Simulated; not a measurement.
**Geometry relaxation, with input and output: HBr**

HBr, computed with RKS PBE0-D4/def2-TZVP.

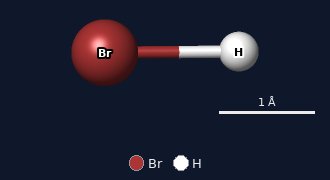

The starting structure (ball-and-stick view, seen on its broad side). Bond lengths as drawn: Br–H 1.42 Å.

## Key numbers

- outcome: converged
- total energy: −70054.5783 eV
- mean-field energy: −70054.5728 eV
- dispersion energy: −0.0055 eV
- SCF solution under orbital rotations: stable
- largest force (length of the vector) at the end: under 0.001 eV/Å
- dipole moment: 0.95 D
- hardware: 4 threads of Arm Neoverse V1, 23 GiB of memory available, shared host
- wall time: 1 s (CPU time 3 s)
- peak memory: 0.53 GiB

## Input file
```yaml
crystal:
  periodic: [false, false, false]
  atoms:
    - {symbol: Br, position_ang: [2.892758, 1.492894, -0.864538]}
    - {symbol: H, position_ang: [2.424993, 0.313351, -0.217424]}
basis:
  gaussian: {orbitals: def2-TZVP}
hamiltonian: {xc: pbe0, dispersion: d4}
relax: {f_tol: 0.005, max_steps: 200}
```

Run as:
```bash
dft run in.yaml --threads 4 --pin off --events-out ev --progress --plain --max-ram 9574MiB
```

## What the program printed
```
Functional definition: PBE0
  name "PBE0"
  cite "Adamo & Barone, J. Chem. Phys. 110, 6158 (1999) doi:10.1063/1.478522"
  cite "Perdew, Burke & Ernzerhof, Phys. Rev. Lett. 77, 3865 (1996) doi:10.1103/PhysRevLett.77.3865"
  parent pbe
  parameter a = 0.25
  parameter kappa = 0.804
  parameter beta = 0.06672455060314922
  exchange = (1 - a)*pbe_x(kappa = kappa, mu = beta*pi^2/3) + a*exact_x
  correlation = pbe_c(beta = beta)
457 factors; their error is unknown
mean field evaluation 1: about -70054.0299 eV, gradient 6.5e0 eV
mean field evaluation 2: about -70054.0952 eV, gradient 3.6e0 eV
mean field evaluation 4: about -70054.1321 eV, gradient 7.0e-2 eV
mean field evaluation 8: about -70054.5726 eV, gradient 7.1e-3 eV
mean field -70054.57259004 eV, -2574.4580579893 hartree, gradient 2.1e-5 eV, S^2 0.000000; 0 other end points of the search recorded, 0 dependent functions left out
the calculation of the forces begins
reference -70054.57260732 eV, -2574.4580586243 hartree; 18, 18 occupied and 36, 36 virtual orbitals, 457 factors
relax step   1: F+E_penalty+E_count = -70054.57811064 eV  Δ(F+E_penalty+E_count) = +0.000e0 eV  max|allowed force component| = 8.203e-2 eV/Å  Δτ_max = 0.0000 Å  (23 SCF iters, accepted)
these checks for a lower state are left out or cut short: starts, cluster_reference, orbital_swaps, neighbouring_geometries, increment
457 factors; their error is unknown
mean field evaluation 16: about -70054.1322 eV, gradient 1.4e-4 eV
mean field -70054.57277587 eV, -2574.4580648184 hartree, gradient 9.2e-6 eV, S^2 0.000000; 0 other end points of the search recorded, 0 dependent functions left out
the calculation of the forces begins
reference -70054.57279315 eV, -2574.4580654533 hartree; 18, 18 occupied and 36, 36 virtual orbitals, 457 factors
relax step   2: F+E_penalty+E_count = -70054.57829542 eV  Δ(F+E_penalty+E_count) = -1.848e-4 eV  max|allowed force component| = 1.470e-2 eV/Å  Δτ_max = 0.0016 Å  (29 SCF iters, accepted)
these checks for a lower state are left out or cut short: starts, cluster_reference, orbital_swaps, neighbouring_geometries, increment
457 factors; their error is unknown
mean field -70054.57278216 eV, -2574.4580650494 hartree, gradient 9.1e-6 eV, S^2 0.000000; 0 other end points of the search recorded, 0 dependent functions left out
the calculation of the forces begins
reference -70054.57279944 eV, -2574.4580656843 hartree; 18, 18 occupied and 36, 36 virtual orbitals, 457 factors
relax step   3: F+E_penalty+E_count = -70054.57830148 eV  Δ(F+E_penalty+E_count) = -6.060e-6 eV  max|allowed force component| = 4.891e-5 eV/Å  Δτ_max = 0.0003 Å  (30 SCF iters, accepted)
457 factors; their error is unknown
mean field evaluation 32: about -70054.1322 eV, gradient 1.2e-4 eV
```

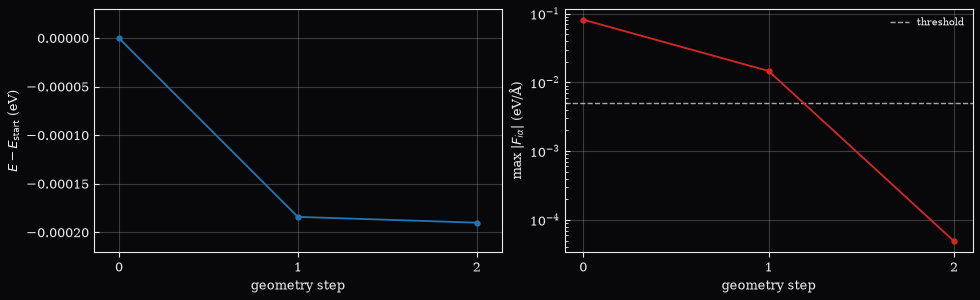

Progress of the relaxation, step by step (the first geometry is step 0 here and step 1 in the log). The atoms keep their places after the best rigid fit (all moves are under 0.005 Å). After 2 geometry steps the energy has fallen by next to nothing (0.0 eV). The largest force component goes from 0.082 to under 0.0001 eV/Å.

```
mean field -70054.57278216 eV, -2574.4580650494 hartree, gradient 9.1e-6 eV, S^2 0.000000; 1 other end points of the search recorded, 0 dependent functions left out
the calculation of the forces begins
reference -70054.57279944 eV, -2574.4580656843 hartree; 18, 18 occupied and 36, 36 virtual orbitals, 457 factors
Total energy: -70054.57831875 eV, -2574.4582685156 hartree
Atom 0 at     2.892127     1.491303    -0.863665 Å, force     0.000019     0.000049    -0.000027 eV/Å
Atom 1 at     2.425624     0.314942    -0.218297 Å, force    -0.000019    -0.000049     0.000027 eV/Å
Dipole moment:    -0.065134    -0.164245     0.090107 e Å
```

## Trajectory as extended XYZ (Å, eV, eV/Å), 3 frames, from step=1 to step=3
```
2
Properties=species:S:1:pos:R:3:forces:R:3 step=1 energy=-70054.57811
Br    2.8928    1.4929   -0.8645   -0.0325  -0.0820   0.0450
H     2.4250    0.3134   -0.2174    0.0325   0.0820  -0.0450
2
Properties=species:S:1:pos:R:3:forces:R:3 step=2 energy=-70054.57829
Br    2.8922    1.4916   -0.8638   -0.0058  -0.0147   0.0081
H     2.4255    0.3147   -0.2181    0.0058   0.0147  -0.0081
2
Properties=species:S:1:pos:R:3:forces:R:3 step=3 energy=-70054.57830
Br    2.8921    1.4913   -0.8637    0.0000   0.0000   0.0000
H     2.4256    0.3149   -0.2183    0.0000   0.0000   0.0000
```
